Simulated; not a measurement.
# Computed EPR of an As vacancy in AlAs

Density-functional theory (PBE) gave the hyperfine couplings of this centre in AlAs (spin 1/2; the cell carries a charge of +2), and a spin Hamiltonian with them the powder spectrum at 9.4 GHz, with a chosen line width of 1.05 mT. Nothing here is fitted to an experiment.

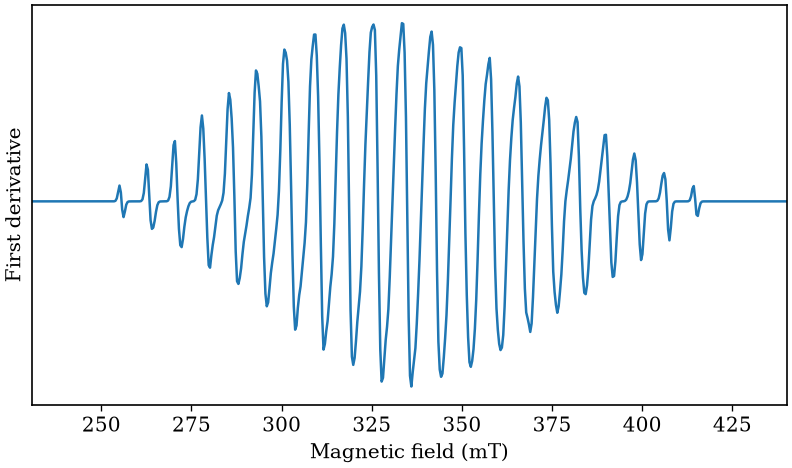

```
nucleus  number  distance (Å)  abundance (%)  A_iso (MHz)  principal values (MHz)
   ²⁷Al       4          2.79            100        222.4     207.9, 207.9, 251.3
```

The strongest coupling in the table to an abundant isotope is that of four ²⁷Al nuclei: 208 to 251 MHz depending on the direction of the field, up to 8.97 mT. By itself it splits the signal into 21 lines. Without any nuclei the signal would lie at 335.4 mT (g = 2.0023). The g value is the free electron's, not a computed one. The cell has 15 atoms, which puts neighbouring centres 8.0 Å apart. That is far more crowded than in a dilute crystal. Atoms that lie as near to a neighbouring centre as to this one are left out, among them all As atoms, whose nuclei therefore don't show.

Measured cost of this study's runs, whether or not they are used above (Al8As7, 15 atoms, charge +2, k-mesh 2×2×2), on shared hosts:

| program | run | level | cutoff | hardware | wall time |
| --- | --- | --- | --- | --- | --- |
| unnamed code | relaxation of atoms | PBE, spin-polarised | 420 eV | 4 threads of Arm Neoverse V2 | 12 s |
| unnamed code | SCF | PBE, spin-polarised | 420 eV | 4 threads of Arm Neoverse V2 | 4 s |
